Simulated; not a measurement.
# MoS2: substituted relatives, part 2 of 3

What happens to the structure of MoS2 under Mo → Cr, S → O? Each swap replaces an element on all its sites; cell and atoms are relaxed again.

DFT PBE, scalar-relativistic, plane waves, PAW. The steps go on from the part before.

## (4) Rough relaxation on the coarse mesh (CrO2)

File input.yaml:

```yaml
crystal:
  lattice:
    - [2.6327406366, 0.0, 0.0]
    - [-1.3163703183, 2.2800202729, 0.0]
    - [0.0, 0.0, 12.2401224052]
  atoms:
    - { symbol: Cr, position: [0.6666666667, 0.3333333333, 0.25] }
    - { symbol: Cr, position: [0.3333333333, 0.6666666667, 0.75] }
    - { symbol: O, position: [0.6666666667, 0.3333333333, 0.6444804121] }
    - { symbol: O, position: [0.3333333333, 0.6666666667, 0.3555195879] }
    - { symbol: O, position: [0.6666666667, 0.3333333333, 0.8555195879] }
    - { symbol: O, position: [0.3333333333, 0.6666666667, 0.1444804121] }
basis:
  ecutwfc: 420
kpoints:
  mp_grid: { grid: [12, 12, 2] }
hamiltonian:
  xc: pbe
scf:
  occupations: { method: gaussian, width: 0.1 }
output:
  forces: true
  stress: true
  eigenvalues: true
relax:
  adjacent_minimum: "off"
  f_tol: 0.05
  max_steps: 60
  cell: { stress_tol: 0.5 }
```

The run is started by

```bash
dft run input.yaml --threads 1 --pin off --max-ram 2560MiB --backend cpu --events-out ev --progress --plain --runs-dir out
```

What it wrote:

```text
Warning: RAYON_NUM_THREADS=1 ignored (pool sized by the plan → 1); use --threads N
Engine: dft, x86_64-unknown-linux-gnu
Pseudopotentials: kind: paw
Pseudopotential: Cr, paw, valence charge 14, recommended cutoff 420 eV (normal), Cr.paw
Pseudopotential: O, paw, valence charge 6, recommended cutoff 420 eV (normal), O.paw
Functional definition: PBE
  parameter kappa = 0.804
  parameter beta = 0.06672455060314922
  exchange = pbe_x(kappa = kappa, mu = beta*pi^2/3)
  correlation = pbe_c(beta = beta)
Crystal: 6 atoms, lattice volume = 73.474 Å³
Basis set: ecut = 420 eV, 1463 PW (Γ), exchange–correlation on 36×36×180 points (8 copies of the dense FFT grid, shifted against one another)
Bands: 32, of which v1, the nominal top of the filled ones, is band 26 counted from 1 (25 counted from 0)
Symmetry: 24 space group operations
Space group: P63/mmc (ITA 194), of the structure as read, at distance tolerance 4.2e-5 Å
k-points: 38 of 288
Non-local potential: Cr, projectors of the file, l = 0: 3, l = 1: 2, l = 2: 3, l = 3: 1
Non-local potential: O, projectors of the file, l = 0: 2, l = 1: 2, l = 2: 1
PAW form: soft (Blöchl's): semilocal exchange-correlation on the pseudo side does not see the compensation charge
PAW one-centre angular grid: Cr, 590 points (default); XC on 64 Gauss nodes
PAW one-centre angular grid: O, 110 points (default); XC on 64 Gauss nodes
Initial density: superposition of atomic densities (neutral atoms: chi_scale 0, normalization atom), corrected by the library's trained network
Initial wavefunctions: pseudopotential atomic-orbital guess
Functional: x = pbe(κ = 0.804, μ = 0.2195149727645171), c = pbe(β = 0.06672455060314922)
SCF iter   1: F=—  HF=-9024.808457 eV  |F-HF|=—  |Δ(HF+E_count)|=         —  Δρ=2.68e-2  dr2=6.79e-1  ethr=1.77e-3  ⟨swp⟩=6.9  Hψ=5164  notcnv=0
preconditioner: auto → none  [insulator: Δε(μ)=1.101 eV  Ē_g=8.227 eV  σ=0.100 eV  W_gap=1.00  n_scr=10 (ndim 8)  ℏωp=26.0 eV  f_vac=0.255  D(μ)=0.00/eV (n_scr^D=0)  ε∞_Penn≈11.0]
SCF iter   2: F=—  HF=-9025.837797 eV  |F-HF|=—  |Δ(HF+E_count)|=    1.03e0  Δρ=1.06e-1  dr2=1.05e1  ethr=1.31e-3  ⟨swp⟩=3.8  Hψ=3116  notcnv=0  defer=76  recentre
SCF iter   3: F=—  HF=-9024.759212 eV  |F-HF|=—  |Δ(HF+E_count)|=    1.08e0  Δρ=7.92e-3  dr2=2.45e-2  ethr=1.31e-3  ⟨swp⟩=3.5  Hψ=2786  notcnv=0  defer=14
SCF iter   4: F=—  HF=-9024.766209 eV  |F-HF|=—  |Δ(HF+E_count)|=   7.00e-3  Δρ=6.23e-3  dr2=3.50e-2  ethr=4.70e-5  ⟨swp⟩=2.5  Hψ=2411  notcnv=0  defer=74
SCF iter   5: F=—  HF=-9024.763457 eV  |F-HF|=—  |Δ(HF+E_count)|=   2.75e-3  Δρ=1.75e-3  dr2=2.57e-3  ethr=4.70e-5  ⟨swp⟩=2.0  Hψ=1560  notcnv=0  defer=74
SCF iter   6: F=—  HF=-9024.763222 eV  |F-HF|=—  |Δ(HF+E_count)|=   2.35e-4  Δρ=2.60e-4  dr2=5.10e-5  ethr=4.94e-6  ⟨swp⟩=2.0  Hψ=1513  notcnv=0  defer=74
SCF iter   7: F=—  HF=-9024.763247 eV  |F-HF|=—  |Δ(HF+E_count)|=   2.48e-5  Δρ=1.92e-5  dr2=3.03e-7  ethr=9.80e-8  ⟨swp⟩=2.0  Hψ=1697  notcnv=0  defer=68
SCF iter   8: F=—  HF=-9024.763247 eV  |F-HF|=—  |Δ(HF+E_count)|=   2.45e-7  Δρ=2.55e-5  dr2=3.98e-7  ethr=1.92e-10  ⟨swp⟩=9.7  Hψ=5866  notcnv=0
SCF iter   9: F=-9024.763247 eV  HF=-9024.763247 eV  |F-HF|=7.41e-9  |Δ(HF+E_count)|=   4.47e-8  Δρ=3.35e-6  dr2=9.49e-9  ethr=1.92e-10  ⟨swp⟩=3.3  Hψ=4952  notcnv=0
SCF 1 converged in 9 iterations: F = -9024.763247 eV  dr2 = 9.49e-9
relax step   1: F+E_penalty+E_count = -9024.76324688 eV  Δ(F+E_penalty+E_count) = +0.000e0 eV  max|allowed force component| = 3.440e0 eV/Å  Δτ_max = 0.0000 Å  P = -18.639 GPa  Ω = 73.474 Å³  (9 SCF iters, dr2 threshold 1.00e-7 eV, accepted)
Crystal: 6 atoms, lattice volume = 77.034 Å³
Basis set: ecut = 420 eV, 1511 PW (Γ), exchange–correlation on 36×36×180 points (8 copies of the dense FFT grid, shifted against one another)
Initial density: handed on by an earlier stage of this run
Initial wavefunctions: those handed on with the density
SCF iter   1: F=—  HF=-9025.920709 eV  |F-HF|=—  |Δ(HF+E_count)|=         —  Δρ=5.09e-2  dr2=2.40e0  ethr=3.10e-3  ⟨swp⟩=8.9  Hψ=5110  notcnv=0
preconditioner: auto → none  [insulator: Δε(μ)=0.194 eV  Ē_g=9.001 eV  σ=0.100 eV  W_gap=0.79  n_scr=8 (ndim 8)  ℏωp=25.4 eV  f_vac=0.298  D(μ)=0.10/eV (n_scr^D=0)  ε∞_Penn≈9.0]
SCF iter   2: F=—  HF=-9028.838264 eV  |F-HF|=—  |Δ(HF+E_count)|=    2.92e0  Δρ=2.15e-1  dr2=4.20e1  ethr=3.10e-3  ⟨swp⟩=3.6  Hψ=3215  notcnv=0  defer=47  recentre
preconditioner: auto → LDOS  [metal: Δε(μ)=0.091 eV  Ē_g=7.760 eV  σ=0.100 eV  W_gap=0.43  n_scr=8 (ndim 8)  ℏωp=25.4 eV  f_vac=0.294  D(μ)=2.34/eV (n_scr^D=8)  β→1.0]
SCF iter   3: F=—  HF=-9025.692058 eV  |F-HF|=—  |Δ(HF+E_count)|=    3.15e0  Δρ=3.18e-2  dr2=9.17e-1  ethr=3.10e-3  ⟨swp⟩=3.1  Hψ=2920  notcnv=0  defer=28
SCF iter   4: F=—  HF=-9025.573646 eV  |F-HF|=—  |Δ(HF+E_count)|=   1.18e-1  Δρ=3.45e-3  dr2=2.96e-3  ethr=1.76e-3  ⟨swp⟩=2.0  Hψ=1786  notcnv=0  defer=45
SCF iter   5: F=—  HF=-9025.574293 eV  |F-HF|=—  |Δ(HF+E_count)|=   6.47e-4  Δρ=1.38e-3  dr2=1.06e-3  ethr=5.69e-6  ⟨swp⟩=2.7  Hψ=2138  notcnv=0  defer=45
SCF iter   6: F=—  HF=-9025.574235 eV  |F-HF|=—  |Δ(HF+E_count)|=   5.85e-5  Δρ=5.05e-4  dr2=1.74e-4  ethr=2.03e-6  ⟨swp⟩=2.5  Hψ=1769  notcnv=0  defer=45
SCF iter   7: F=—  HF=-9025.574212 eV  |F-HF|=—  |Δ(HF+E_count)|=   2.27e-5  Δρ=8.56e-5  dr2=3.66e-6  ethr=3.35e-7  ⟨swp⟩=2.0  Hψ=1466  notcnv=0  defer=45
SCF iter   8: F=-9025.574212 eV  HF=-9025.574212 eV  |F-HF|=1.35e-7  |Δ(HF+E_count)|=   1.61e-7  Δρ=1.76e-5  dr2=1.55e-7  ethr=1.15e-9  ⟨swp⟩=9.7  Hψ=5781  notcnv=0
SCF 2 converged in 8 iterations: F = -9025.574212 eV  dr2 = 1.55e-7
relax step   2: F+E_penalty+E_count = -9025.57421185 eV  Δ(F+E_penalty+E_count) = -8.110e-1 eV  max|allowed force component| = 3.398e-1 eV/Å  Δτ_max = 0.1341 Å  P = -10.668 GPa  Ω = 77.034 Å³  energy of the carried Pulay correction = -1.567e-2 eV  (8 SCF iters, dr2 threshold 6.00e-7 eV, accepted)
Crystal: 6 atoms, lattice volume = 71.893 Å³
Basis set: ecut = 420 eV, 1451 PW (Γ), exchange–correlation on 36×36×180 points (8 copies of the dense FFT grid, shifted against one another)
iter 1 solved again at ethr=1.18e-4 eV; its pass at ethr=3.10e-3 eV (dr2=6.15e-2 eV) is discarded
SCF iter   1: F=—  HF=-9025.826520 eV  |F-HF|=—  |Δ(HF+E_count)|=         —  Δρ=6.28e-3  dr2=6.98e-2  ethr=1.18e-4  ⟨swp⟩=1.9  Hψ=6899  notcnv=0
preconditioner: auto → none  [insulator: Δε(μ)=0.237 eV  Ē_g=9.059 eV  σ=0.100 eV  W_gap=0.87  n_scr=8 (ndim 8)  ℏωp=26.3 eV  f_vac=0.273  D(μ)=0.06/eV (n_scr^D=0)  ε∞_Penn≈9.4]
SCF iter   2: F=—  HF=-9025.816687 eV  |F-HF|=—  |Δ(HF+E_count)|=   9.83e-3  Δρ=1.21e-2  dr2=1.24e-1  ethr=1.18e-4  ⟨swp⟩=2.6  Hψ=2290  notcnv=0
SCF iter   3: F=—  HF=-9025.818327 eV  |F-HF|=—  |Δ(HF+E_count)|=   1.64e-3  Δρ=1.30e-2  dr2=1.42e-1  ethr=1.18e-4  ⟨swp⟩=2.6  Hψ=2506  notcnv=0  defer=12
SCF iter   4: F=—  HF=-9025.804417 eV  |F-HF|=—  |Δ(HF+E_count)|=   1.39e-2  Δρ=3.79e-3  dr2=1.07e-2  ethr=1.18e-4  ⟨swp⟩=1.7  Hψ=1675  notcnv=0  defer=33
SCF iter   5: F=—  HF=-9025.803648 eV  |F-HF|=—  |Δ(HF+E_count)|=   7.69e-4  Δρ=8.76e-4  dr2=6.12e-4  ethr=2.06e-5  ⟨swp⟩=2.0  Hψ=1379  notcnv=0  defer=33
SCF iter   6: F=—  HF=-9025.803593 eV  |F-HF|=—  |Δ(HF+E_count)|=   5.43e-5  Δρ=1.30e-4  dr2=1.40e-5  ethr=1.18e-6  ⟨swp⟩=2.0  Hψ=1593  notcnv=0  defer=33
SCF iter   7: F=—  HF=-9025.803630 eV  |F-HF|=—  |Δ(HF+E_count)|=   3.69e-5  Δρ=2.74e-5  dr2=5.16e-7  ethr=1.15e-9  ⟨swp⟩=8.7  Hψ=6778  notcnv=0
SCF iter   8: F=-9025.803630 eV  HF=-9025.803630 eV  |F-HF|=3.89e-9  |Δ(HF+E_count)|=   5.74e-8  Δρ=3.66e-6  dr2=4.09e-9  ethr=9.92e-10  ⟨swp⟩=3.1  Hψ=4327  notcnv=0
the search or the solves at the SCF's close seem to have found levels that the self-consistency loop had missed (the run counts 2). By its estimate they hold under 1e-12 electrons; where the run keeps them, the occupations were computed again with them
SCF 3 converged in 8 iterations: F = -9025.803630 eV  dr2 = 4.09e-9
relax step   3: F+E_penalty+E_count = -9025.80363015 eV  Δ(F+E_penalty+E_count) = -2.294e-1 eV  max|allowed force component| = 3.604e-3 eV/Å  Δτ_max = 0.0187 Å  P = -0.833 GPa  Ω = 71.893 Å³  energy of the carried Pulay correction = +7.206e-3 eV  (8 SCF iters, dr2 threshold 6.00e-7 eV, accepted)
Crystal: 6 atoms, lattice volume = 71.742 Å³
iter 1 solved again at ethr=3.08e-6 eV; its pass at ethr=3.10e-3 eV (dr2=1.60e-3 eV) is discarded
SCF iter   1: F=—  HF=-9025.806460 eV  |F-HF|=—  |Δ(HF+E_count)|=         —  Δρ=9.84e-4  dr2=9.00e-4  ethr=3.08e-6  ⟨swp⟩=3.7  Hψ=6940  notcnv=0
preconditioner: auto → none  [insulator: Δε(μ)=0.310 eV  Ē_g=9.112 eV  σ=0.100 eV  W_gap=0.96  n_scr=8 (ndim 8)  ℏωp=26.3 eV  f_vac=0.278  D(μ)=0.02/eV (n_scr^D=0)  ε∞_Penn≈9.3]
SCF iter   2: F=—  HF=-9025.806842 eV  |F-HF|=—  |Δ(HF+E_count)|=   3.82e-4  Δρ=2.53e-3  dr2=5.14e-3  ethr=1.73e-6  ⟨swp⟩=3.3  Hψ=2643  notcnv=0  recentre
SCF iter   3: F=—  HF=-9025.806348 eV  |F-HF|=—  |Δ(HF+E_count)|=   4.95e-4  Δρ=7.36e-4  dr2=4.88e-4  ethr=1.73e-6  ⟨swp⟩=2.9  Hψ=2538  notcnv=0
SCF iter   4: F=—  HF=-9025.806322 eV  |F-HF|=—  |Δ(HF+E_count)|=   2.61e-5  Δρ=2.43e-4  dr2=1.11e-5  ethr=9.39e-7  ⟨swp⟩=2.3  Hψ=1515  notcnv=0
SCF iter   5: F=-9025.806325 eV  HF=-9025.806325 eV  |F-HF|=1.91e-7  |Δ(HF+E_count)|=   3.92e-6  Δρ=2.09e-5  dr2=3.23e-7  ethr=1.15e-9  ⟨swp⟩=5.8  Hψ=6514  notcnv=0
SCF 4 converged in 5 iterations: F = -9025.806325 eV  dr2 = 3.23e-7
relax step   4: F+E_penalty+E_count = -9025.80632529 eV  Δ(F+E_penalty+E_count) = -2.695e-3 eV  max|allowed force component| = 7.197e-3 eV/Å  Δτ_max = 0.0031 Å  P = +0.159 GPa  Ω = 71.742 Å³  energy of the carried Pulay correction = +7.900e-3 eV  (5 SCF iters, dr2 threshold 6.00e-7 eV, accepted)
Basis set: ecut = 420 eV, 1451 PW (Γ), exchange–correlation on 36×36×162 points (8 copies of the dense FFT grid, shifted against one another)
Initial wavefunctions: pseudopotential atomic-orbital guess (no wavefunctions were taken with the density)
iter 1 solved again at ethr=1.23e-7 eV; its pass at ethr=3.10e-3 eV (dr2=6.38e-5 eV) is discarded
SCF iter   1: F=—  HF=-9025.799476 eV  |F-HF|=—  |Δ(HF+E_count)|=         —  Δρ=2.07e-4  dr2=4.76e-6  ethr=1.23e-7  ⟨swp⟩=4.2  Hψ=9537  notcnv=0
preconditioner: auto → none  [insulator: Δε(μ)=0.314 eV  Ē_g=9.117 eV  σ=0.100 eV  W_gap=0.96  n_scr=8 (ndim 8)  ℏωp=26.3 eV  f_vac=0.282  D(μ)=0.02/eV (n_scr^D=0)  ε∞_Penn≈9.3]
SCF iter   2: F=—  HF=-9025.799520 eV  |F-HF|=—  |Δ(HF+E_count)|=   4.38e-5  Δρ=1.26e-4  dr2=7.62e-6  ethr=9.15e-9  ⟨swp⟩=2.0  Hψ=1900  notcnv=0
SCF iter   3: F=—  HF=-9025.799524 eV  |F-HF|=—  |Δ(HF+E_count)|=   3.81e-6  Δρ=2.16e-4  dr2=3.53e-5  ethr=9.15e-9  ⟨swp⟩=2.9  Hψ=2809  notcnv=0  recentre
SCF iter   4: F=—  HF=-9025.799520 eV  |F-HF|=—  |Δ(HF+E_count)|=   3.40e-6  Δρ=2.71e-5  dr2=1.64e-7  ethr=9.15e-9  ⟨swp⟩=2.5  Hψ=2059  notcnv=0
SCF iter   5: F=-9025.799520 eV  HF=-9025.799520 eV  |F-HF|=4.46e-10  |Δ(HF+E_count)|=   8.21e-8  Δρ=2.53e-6  dr2=1.86e-9  ethr=1.15e-11  ⟨swp⟩=4.8  Hψ=5966  notcnv=0
SCF 5 converged in 5 iterations: F = -9025.799520 eV  dr2 = 1.86e-9
relax step   5: F+E_penalty+E_count = -9025.79952019 eV  Δ(F+E_penalty+E_count) = +6.805e-3 eV  max|allowed force component| = 6.874e-3 eV/Å  Δτ_max = 0.0000 Å  P = -0.027 GPa  Ω = 71.742 Å³  stress off target by 5.23e-2 GPa  SCF on the basis re-selected at this cell (its energy is not comparable with the rows above)  (5 SCF iters)
basis re-selected at this cell: Δ(F+E_penalty+E_count) = +6.805e-3 eV, ΔP = -0.186 GPa vs the last step (what re-selecting the basis moved, of the pressure what is left beyond the Pulay correction that the steps carried, after the strain that the cell walked since its last selection, with what the two solves' SCF thresholds leave and, on support functions, any second-order correction that the steps lacked; it is no measure of the basis error at this ecutwfc). The dense FFT grid was sized anew with the basis: this SCF ran on 18×18×81 points, the steps before it on 18×18×90, so part of this shift can come from that change (see relax.cell in the input reference). This SCF's stress stands 5.23e-2 GPa from its target on what of the cell is left free (relax.cell.stress_tol is 5.00e-1 GPa) and its largest allowed force component is 6.87e-3 eV/Å (relax.f_tol is 5.00e-2 eV/Å): within both
SCF converged after 5 iterations
Free energy (F): -9025.799520 eV
Harris-Foulkes:  -9025.799520 eV  (|F-HF|=4.46e-10)
Internal energy: -9025.799426 eV  (E = F + TS)
E sigma→0 (E₀):  -9025.799473 eV
Entropy (-TS):   -0.000094 eV (-0.016 meV/atom)
Fermi energy:    7.185150 eV
--- Per-component energies (eV) ---
  E_band       = -730.012177
  E_kinetic    = 1381.298090
  E_local      = -8393.654359  (includes V_loc(G=0)·N_el)
  E_nonlocal   = 342.935881
  E_hartree    = 3641.152679
  E_xc         = -574.304781
  E_vxc        = -732.879829  (∫ρ·V_xc dr)
  E_paw        = -3014.730620  (= ΣΔE_a)
  E_vpaw       = -610.026163  (= ΣTr[D̂ρ^β])
  E_aug_tail   = 0.010640  (compensation charges beyond the density's cutoff)
  E_ewald      = -2408.506956
  E_smearing   = -0.000094  (= −TS)
  E_closure    = -0.000000  (closes the sum)
  Σ components = -9025.799520   (vs F -9025.799520, Δ=0.00e0)
--- Forces (eV/Å), atoms counted from 1 ---
  atom   1  Cr     0.00000000     0.00000000     0.00000000
  atom   2  Cr    -0.00000000    -0.00000000    -0.00000000
  atom   3  O      0.00000000    -0.00000000    -0.00687431
  atom   4  O     -0.00000000     0.00000000     0.00687431
  atom   5  O      0.00000000    -0.00000000     0.00687431
  atom   6  O     -0.00000000     0.00000000    -0.00687431
  max |Σ_I F_I| component: 5.55e-17 eV/Å
--- Stress (GPa, compression-positive) ---
       -0.052260       0.000000      -0.000000
       -0.000000      -0.052260       0.000000
       -0.000000       0.000000       0.023340
  P = ⅓ Tr σ = -0.0271 GPa (-0.271 kbar)
--- Band table (eV; the first three rows and the last of 38) ---
  k-point 0: bands = ["-66.0294", "-66.0293", "-37.3207", "-37.3207", "-37.1174", "-37.1174", "-37.1174", "-37.1174", "-13.5345", "-13.5248", "-11.7768", "-11.7602", "-0.1156", "0.0153", "2.3508", "2.3508", "2.3514", "2.3514", "3.7012", "3.7012", "3.7023", "3.7023", "4.1759", "4.5478", "6.8877", "7.0552", "8.6118", "8.6118", "8.6137", "8.6137", "8.6715", "8.6715"]
  k-point 1: bands = ["-66.0294", "-66.0294", "-37.3207", "-37.3207", "-37.1174", "-37.1174", "-37.1174", "-37.1174", "-13.5296", "-13.5296", "-11.7685", "-11.7685", "-0.0516", "-0.0516", "2.3513", "2.3513", "2.3513", "2.3513", "3.7021", "3.7021", "3.7021", "3.7021", "4.3576", "4.3576", "6.9780", "6.9780", "8.6130", "8.6130", "8.6130", "8.6130", "8.6721", "8.6721"]
  k-point 2: bands = ["-66.0229", "-66.0229", "-37.3120", "-37.3120", "-37.1592", "-37.1592", "-37.1263", "-37.1263", "-13.4348", "-13.4254", "-11.7529", "-11.7369", "0.0030", "0.1327", "2.1431", "2.1442", "2.4521", "2.4526", "3.2987", "3.3690", "3.5586", "3.5600", "4.4593", "4.7355", "6.7599", "6.8758", "8.5536", "8.5581", "8.5603", "8.6013", "8.6065", "8.6192"]
  k-point 37: bands = ["-65.9203", "-65.9203", "-37.5754", "-37.5754", "-37.4926", "-37.4926", "-37.1736", "-37.1736", "-11.7693", "-11.7693", "-11.2897", "-11.2897", "-0.0269", "-0.0269", "1.4329", "1.4329", "1.4708", "1.4708", "1.8827", "1.8827", "2.9932", "2.9932", "3.9823", "3.9823", "5.7513", "5.7513", "7.3695", "7.3695", "9.1841", "9.1841", "9.6605", "9.6605"]
--- Relaxed structure (4 steps of the walk, 4 accepted, 1 SCFs on fresh bases) ---
  F+E_penalty+E_count = -9025.79952019 eV   max|allowed force component| = 6.874e-3 eV/Å   (the final SCF, on the basis selected at the relaxed cell)
  cell:  # Å, volume = 71.7421 Å³
    - [2.6208241862369217, -6.456588501118439e-34, 0.0]
    - [-1.3104120931184609, 2.269700324133853, -8.098735678513379e-19]
    - [0.0, -4.3477471323930495e-18, 12.060558148386304]
  atoms:
    - { symbol: Cr, position: [0.6666666666666666, 0.33333333333333337, 0.25] }
    - { symbol: Cr, position: [0.33333333333333337, 0.6666666666666667, 0.7500000000000001] }
    - { symbol: O, position: [0.6666666666666666, 0.33333333333333337, 0.6541576197724837] }
    - { symbol: O, position: [0.33333333333333337, 0.6666666666666667, 0.3458423802275161] }
    - { symbol: O, position: [0.6666666666666666, 0.33333333333333337, 0.8458423802275162] }
    - { symbol: O, position: [0.33333333333333337, 0.6666666666666667, 0.1541576197724838] }
```

Run time: 19 s. Hardware: 1 thread of Oxide Virtual Turin-like (Zen 5), shared host; peak memory 0.42 GiB.

The steps of the relaxation:

```
step  E - E(step 1) (eV/cell)  largest force component (eV/Å)  pressure (GPa)  volume (Å³)
   1                   0.0000                          3.4399          -18.64        73.47
   2                  -0.8110                          0.3398          -10.67        77.03
   3                  -1.0404                          0.0036           -0.83        71.89
   4                  -1.0431                          0.0072            0.16        71.74
   5                  -1.0363                          0.0069           -0.03        71.74
```

Step 1 is the start. Step 5 repeats the geometry before it on a plane-wave basis chosen anew for that cell, so its energy need not be comparable with the rows above.

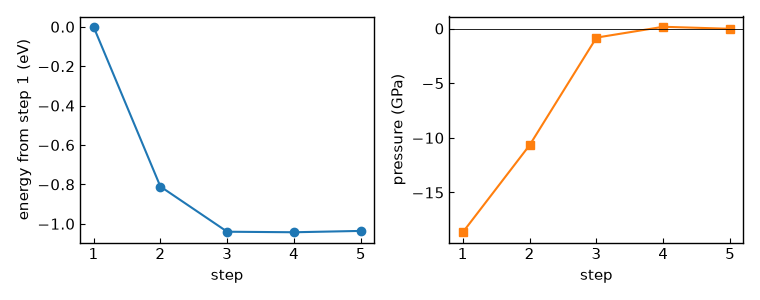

Energy and pressure along the relaxation.

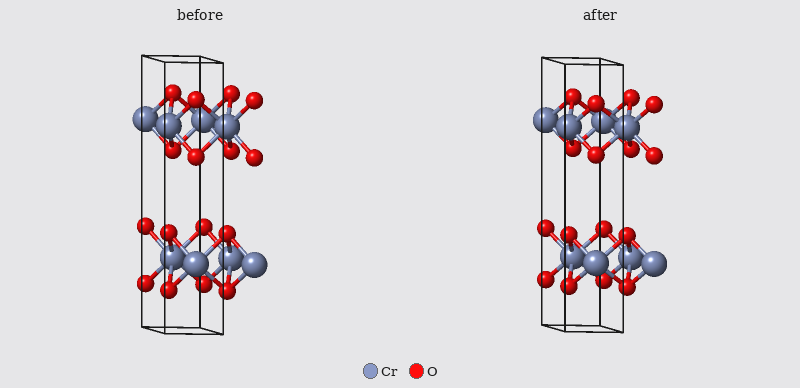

The structure before (left) and after (right) the relaxation, drawn at the same scale.

|  | before | after | change |
| --- | --- | --- | --- |
| a (Å) | 2.633 | 2.621 | -0.5 % |
| b (Å) | 2.633 | 2.621 | -0.5 % |
| c (Å) | 12.240 | 12.061 | -1.5 % |
| volume (Å³/atom) | 12.25 | 11.96 | -2.4 % |
| shortest distance (Å) | 1.995 | 1.904 | -4.5 % |
| space group (0.01 Å) | P6_3/mmc | P6_3/mmc | same |

Forces and stress were held to the start's 24 operations: a distortion of lower symmetry was not tested.

[end of part 2 of 3]
